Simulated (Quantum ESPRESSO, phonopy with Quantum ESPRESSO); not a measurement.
# PbF2 (Fluorocronite): linear response and finite displacements

Wanted: force constants of PbF2 (Fluorocronite) by two methods.

Program: Quantum ESPRESSO 7.5. Level of theory: DFT LDA, scalar-relativistic, plane waves, PseudoDojo norm-conserving pseudopotentials. Results are calculated unless marked as measured.

The database entry behind the starting cell differs from later determinations by our own check (0.1 to 0.3 % short, probably kX units), so it need not match the best structure at ambient conditions.

### Step 1. The structure

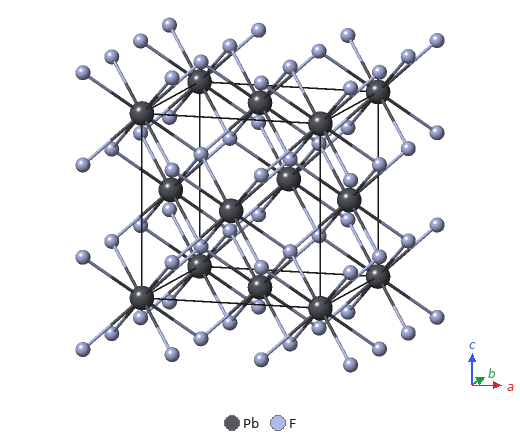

Start, viewed slightly off an axis; lead dark grey, fluorine light blue. This picture shows the conventional cell, with its axes. Some periodic images of atoms are drawn too.

Structure file:

```
Pb F
1.0
    -2.96366    0.00000    2.96366
     0.00000    2.96366    2.96366
    -2.96366    2.96366    0.00000
Pb F
1 2
Direct
  0.00000 0.00000 0.00000
  0.75000 0.75000 0.75000
  0.25000 0.25000 0.25000
```

### Step 2. A probe with smearing

A cheap run with smearing and empty bands tells whether the crystal has a gap, which decides between fixed occupations and smearing later on.

File probe.in:

```
&control
   calculation = 'scf'
   prefix = 'x'
   outdir = './tmp'
   pseudo_dir = './pseudo'
   tprnfor = .true.
   tstress = .true.
   verbosity = 'high'
/
&system
   ibrav = 2
   celldm(1) = 11.20101145
   nat = 3
   ntyp = 2
   ecutwfc = 84.0
   occupations = 'smearing'
   smearing = 'gaussian'
   degauss = 0.01
/
&electrons
   conv_thr = 1.0d-07
   mixing_beta = 0.7
   electron_maxstep = 100
/
ATOMIC_SPECIES
 Pb    207.2000  Pb.upf
 F      18.9984  F.upf
ATOMIC_POSITIONS crystal
 Pb     0.000000000   0.000000000   0.000000000
 F      0.750000000   0.750000000   0.750000000
 F      0.250000000   0.250000000   0.250000000
K_POINTS automatic
 6 6 6 0 0 0
```

Run with:

```console
> OMP_NUM_THREADS=1 mpirun -n 4 pw.x -nk 4 -in probe.in > probe.out
```

Output:

```text
[banners, grids, parts of the stress and lines that vanish by symmetry left out]
Program PWSCF v.7.5
     bravais-lattice index     =            2
     lattice parameter (alat)  =      11.2010  a.u.
[...]
kinetic-energy cutoff     =      84.0000  Ry
     charge density cutoff     =     336.0000  Ry
     scf convergence threshold =      1.0E-07
[...]
Exchange-correlation= SLA  PW   NOGX NOGC
                           (   1   4   0   0   0   0   0)
[...]
48 Sym. Ops., with inversion, found
[...]
(     0          1          0      )
                  (     0          0          1      )
[...]
(  0.0000000  1.0000000  0.0000000 )
                  (  0.0000000  0.0000000  1.0000000 )
[...]
(     1          0         -1      )
                  (     0          0         -1      )
[...]
(     0          1         -1      )
                  (     0          1          0      )
[...]
( -1.0000000  0.0000000  0.0000000 )
                  (  0.0000000  1.0000000  0.0000000 )
[...]
number of k points=    16  Gaussian smearing, width (Ry)=  0.0100
[...]
End of self-consistent calculation
[...]
the Fermi energy is     5.4909 ev
!    total energy              =    -238.99816736 Ry
[...]
convergence has been achieved in   8 iterations
[...]
atom    1 type  1   force =     0.00000000    0.00000000    0.00000000
     atom    2 type  2   force =     0.00000000    0.00000000   -0.00000000
     atom    3 type  2   force =    -0.00000000   -0.00000000    0.00000000
[...]
Total force =     0.000000     Total SCF correction =     0.000000
[...]
total   stress  (Ry/bohr**3)                   (kbar)     P=      -45.40
[...]
XML data file, charge density, pseudopotentials, collected wavefunctions

   JOB DONE.
```

It took 3.8 s on 4 MPI ranks of Intel Xeon 6975P-C (Granite Rapids), shared host; 14 s of CPU time.

Read from the output:

- volume per atom: 17.35 Å³
- pressure: -4.54 GPa
- gap on the k-mesh: 4.286 eV

A gap of 4.3 eV opens on this mesh, so the crystal is taken as an insulator; the start stands at -4.5 GPa.

### Step 3. Relaxing the cell and atoms

The relaxation runs at a cutoff a fifth above that of the response, since stress converges more slowly with the basis than frequencies do. Forces and stress are brought to rest with tight thresholds.

File relax.in:

```
&control
   calculation = 'vc-relax'
   prefix = 'x'
   outdir = './tmp'
   pseudo_dir = './pseudo'
   tprnfor = .true.
   tstress = .true.
   forc_conv_thr = 2.0d-05
   etot_conv_thr = 1.0d-07
   nstep = 40
/
&system
   ibrav = 2
   celldm(1) = 11.20101145
   nat = 3
   ntyp = 2
   ecutwfc = 101
   occupations = 'fixed'
   nbnd = 16
/
&electrons
   conv_thr = 1.0d-11
   mixing_beta = 0.7
   electron_maxstep = 100
/
&ions
/
&cell
   press_conv_thr = 0.2
/
ATOMIC_SPECIES
 Pb    207.2000  Pb.upf
 F      18.9984  F.upf
ATOMIC_POSITIONS crystal
 Pb     0.000000000   0.000000000   0.000000000
 F      0.750000000   0.750000000   0.750000000
 F      0.250000000   0.250000000   0.250000000
K_POINTS automatic
 6 6 6 0 0 0
```

Run with:

```console
> OMP_NUM_THREADS=1 mpirun -n 4 pw.x -nk 4 -in relax.in > relax.out
```

Output:

```text
[banners, grids, parts of the stress and lines that vanish by symmetry left out]
[banner, memory and clock lines left out]
Program PWSCF v.7.5

[...]
kinetic-energy cutoff     =     101.0000  Ry
     charge density cutoff     =     404.0000  Ry
     scf convergence threshold =      1.0E-11
[...]
energy convergence thresh.=      1.0E-07
     force convergence thresh. =      2.0E-05
     press convergence thresh. =      2.0E-01
     Exchange-correlation= SLA  PW   NOGX NOGC
                           (   1   4   0   0   0   0   0)
[...]
48 Sym. Ops., with inversion, found
[...]
number of k points=    16
[...]
End of self-consistent calculation
[...]
highest occupied, lowest unoccupied level (ev):     4.7813    9.0676
!    total energy              =    -238.99821686 Ry
[...]
convergence has been achieved in  19 iterations
[...]
atom    1 type  1   force =     0.00000000    0.00000000    0.00000000
     atom    2 type  2   force =     0.00000000    0.00000000    0.00000000
     atom    3 type  2   force =     0.00000000    0.00000000    0.00000000
     Total force =     0.000000     Total SCF correction =     0.000000
[...]
total   stress  (Ry/bohr**3)                   (kbar)     P=      -45.37
[...]
number of bfgs steps    =   0
[...]
CELL_PARAMETERS (alat= 11.20101145)
[...]
ATOMIC_POSITIONS (crystal)
Pb               0.0000000000        0.0000000000        0.0000000000
F                0.7500000000        0.7500000000        0.7500000000
F                0.2500000000        0.2500000000        0.2500000000
[...]
New effective cutoffs (rho, wfc):  410.01  102.57
[...]
End of self-consistent calculation
[...]
highest occupied, lowest unoccupied level (ev):     5.1468    9.4340
!    total energy              =    -239.00027196 Ry
[...]
convergence has been achieved in   7 iterations
[...]
atom    1 type  1   force =    -0.00000000   -0.00000000   -0.00000000
     atom    2 type  2   force =    -0.00000000   -0.00000000    0.00000000
     atom    3 type  2   force =     0.00000000    0.00000000    0.00000000
     Total force =     0.000000     Total SCF correction =     0.000000
[...]
total   stress  (Ry/bohr**3)                   (kbar)     P=      -29.21
[...]
number of bfgs steps    =   1
[...]
CELL_PARAMETERS (alat= 11.20101145)
[...]
ATOMIC_POSITIONS (crystal)
Pb              -0.0000000000       -0.0000000000        0.0000000000
[...]
New effective cutoffs (rho, wfc):  419.74  105.01
[...]
End of self-consistent calculation
[...]
highest occupied, lowest unoccupied level (ev):     5.7238   10.0073
!    total energy              =    -239.00152456 Ry
[...]
convergence has been achieved in  10 iterations
[...]
atom    1 type  1   force =     0.00000000    0.00000000    0.00000000
     atom    2 type  2   force =     0.00000000    0.00000000    0.00000000
     atom    3 type  2   force =    -0.00000000    0.00000000   -0.00000000
     Total force =     0.000000     Total SCF correction =     0.000000
[...]
total   stress  (Ry/bohr**3)                   (kbar)     P=       -0.87
[...]
number of bfgs steps    =   2
[...]
CELL_PARAMETERS (alat= 11.20101145)
[...]
ATOMIC_POSITIONS (crystal)
[...]
New effective cutoffs (rho, wfc):  420.04  105.08
[...]
End of self-consistent calculation
[...]
highest occupied, lowest unoccupied level (ev):     5.7416   10.0249
!    total energy              =    -239.00152553 Ry
[...]
convergence has been achieved in   7 iterations
[...]
atom    1 type  1   force =    -0.00000000   -0.00000000    0.00000000
     atom    2 type  2   force =     0.00000000    0.00000000   -0.00000000
     atom    3 type  2   force =     0.00000000   -0.00000000    0.00000000
     Total force =     0.000000     Total SCF correction =     0.000000
[...]
total   stress  (Ry/bohr**3)                   (kbar)     P=        0.06
[...]
number of bfgs steps    =   3
[...]
small trust_radius: resetting bfgs history
[...]
CELL_PARAMETERS (alat= 11.20101145)
[...]
ATOMIC_POSITIONS (crystal)
[...]
New effective cutoffs (rho, wfc):  420.03  105.08
[...]
End of self-consistent calculation
[...]
highest occupied, lowest unoccupied level (ev):     5.7411   10.0244
!    total energy              =    -239.00152553 Ry
[...]
convergence has been achieved in   5 iterations
[...]
atom    1 type  1   force =     0.00000000    0.00000000   -0.00000000
     atom    2 type  2   force =    -0.00000000   -0.00000000   -0.00000000
     atom    3 type  2   force =     0.00000000    0.00000000    0.00000000
     Total force =     0.000000     Total SCF correction =     0.000000
[...]
total   stress  (Ry/bohr**3)                   (kbar)     P=        0.03
[...]
bfgs converged in   5 scf cycles and   4 bfgs steps
[...]
End of BFGS Geometry Optimization
     Final enthalpy           =    -239.0015255339 Ry
     File ./tmp/x.bfgs deleted, as requested
[...]
CELL_PARAMETERS (alat= 11.20101145)
[...]
ATOMIC_POSITIONS (crystal)
[...]
F                0.7500000000        0.7500000000        0.7500000000
F                0.2500000000        0.2500000000        0.2500000000
[...]
Final scf calculation at the relaxed structure.
[...]
kinetic-energy cutoff     =     101.0000  Ry
     charge density cutoff     =     404.0000  Ry
     scf convergence threshold =      1.0E-13
[...]
press convergence thresh. =      2.0E-01
     Exchange-correlation= SLA  PW   NOGX NOGC
                           (   1   4   0   0   0   0   0)
[...]
48 Sym. Ops., with inversion, found
[...]
number of k points=    16
[...]
End of self-consistent calculation
[...]
highest occupied, lowest unoccupied level (ev):     5.7411   10.0244
!    total energy              =    -239.00151640 Ry
[...]
convergence has been achieved in  15 iterations
[...]
atom    1 type  1   force =     0.00000000    0.00000000   -0.00000000
     atom    2 type  2   force =     0.00000000    0.00000000   -0.00000000
     atom    3 type  2   force =     0.00000000    0.00000000   -0.00000000
     Total force =     0.000000     Total SCF correction =     0.000000
[...]
total   stress  (Ry/bohr**3)                   (kbar)     P=       -0.00
[...]
XML data file, charge density, pseudopotentials, collected wavefunctions
```

It took 26 s on 4 MPI ranks.

Step by step:

```
step  energy less that of the first step (eV)  largest force (eV/Å)  pressure (GPa)  volume (Å³)
   1                                   0.0000                0.0000           -4.54        52.06
   2                                  -0.0280                0.0000           -2.92        50.87
   3                                  -0.0450                0.0000           -0.09        49.11
   4                                  -0.0450                0.0000            0.01        49.06
   5                                  -0.0450                0.0000            0.00        49.06
   6                                  -0.0449                0.0000            0.00        49.06
```

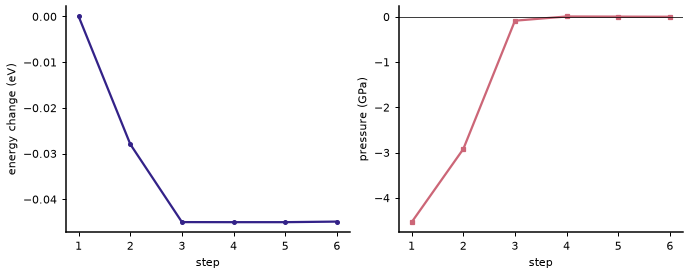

Energy and pressure along the relaxation.

```
conventional cell, symmetrised  before  after  change
                         a (Å)   5.927  5.811  -2.0 %
                         b (Å)   5.927  5.811  -2.0 %
                         c (Å)   5.927  5.811  -2.0 %
              volume (Å³/atom)   17.35  16.35  -5.8 %
```

Final coordinates:

```
Pb F
1.0
    -2.90553    0.00000    2.90553
     0.00000    2.90553    2.90553
    -2.90553    2.90553    0.00000
Pb F
1 2
Direct
  0.00000 0.00000 0.00000
  0.75000 0.75000 0.75000
  0.25000 0.25000 0.25000
```

The last row of the table of steps is pw.x's closing run on a basis chosen anew for the final cell, so its energy can jump.

This step gave:

```yaml
volume_per_atom: 16.35 Å³
pressure: 0 GPa
gap_on_the_k_mesh: 4.283 eV
```

The volume changes by -5.8 % from the cell with which this run began.

### Step 4. Self-consistent run for the response

Perturbation theory inherits every error of the wavefunctions, so the threshold is set near the limit of the arithmetic. With a gap, occupations are fixed, which also allows the response to an electric field.

File scf.in:

```
&control
   calculation = 'scf'
   prefix = 'x'
   outdir = './tmp'
   pseudo_dir = './pseudo'
   tprnfor = .true.
   tstress = .true.
/
&system
   ibrav = 2
   celldm(1) = 10.98130646
   nat = 3
   ntyp = 2
   ecutwfc = 84.0
   occupations = 'fixed'
   nbnd = 16
/
&electrons
   conv_thr = 1.0d-12
   mixing_beta = 0.7
   electron_maxstep = 100
/
ATOMIC_SPECIES
 Pb    207.2000  Pb.upf
 F      18.9984  F.upf
ATOMIC_POSITIONS crystal
 Pb     0.000000000   0.000000000   0.000000000
 F      0.750000000   0.750000000   0.750000000
 F      0.250000000   0.250000000   0.250000000
K_POINTS automatic
 6 6 6 0 0 0
```

Run with:

```console
> OMP_NUM_THREADS=1 mpirun -n 4 pw.x -nk 4 -in scf.in > scf.out
```

Output:

```text
[banners, grids, parts of the stress and lines that vanish by symmetry left out]
[banner, memory and clock lines left out]
Program PWSCF v.7.5

[...]
kinetic-energy cutoff     =      84.0000  Ry
     charge density cutoff     =     336.0000  Ry
     scf convergence threshold =      1.0E-12
[...]
Exchange-correlation= SLA  PW   NOGX NOGC
                           (   1   4   0   0   0   0   0)
[...]
48 Sym. Ops., with inversion, found
[...]
number of k points=    16
[...]
End of self-consistent calculation
[...]
highest occupied, lowest unoccupied level (ev):     5.7411   10.0244
!    total energy              =    -239.00146677 Ry
[...]
convergence has been achieved in  14 iterations
[...]
atom    1 type  1   force =    -0.00000000   -0.00000000    0.00000000
     atom    2 type  2   force =     0.00000000    0.00000000    0.00000000
     atom    3 type  2   force =    -0.00000000   -0.00000000   -0.00000000
     Total force =     0.000000     Total SCF correction =     0.000000
[...]
total   stress  (Ry/bohr**3)                   (kbar)     P=       -0.06
[...]
XML data file, charge density, pseudopotentials, collected wavefunctions
```

Wall time 4.3 s (4 MPI ranks).

This step gave:

| Property | Result |
| --- | --- |
| pressure | -0.006000 GPa |

The cell stands at -0.0060 GPa, close enough for phonons.

(Continued in part 2 of 4.)

[Host names and launcher messages were left out of these logs when they were recorded.]

[Logs are printed without paths, hosts, clocks, repeated set-up lines and the standing remarks that a program may print on its own settings, such as how far it seeks lower states.]

[Hosts, paths, dates, database ids (printed as entryN), source tags and the programs' standing remarks are cut or masked in the printed files.]
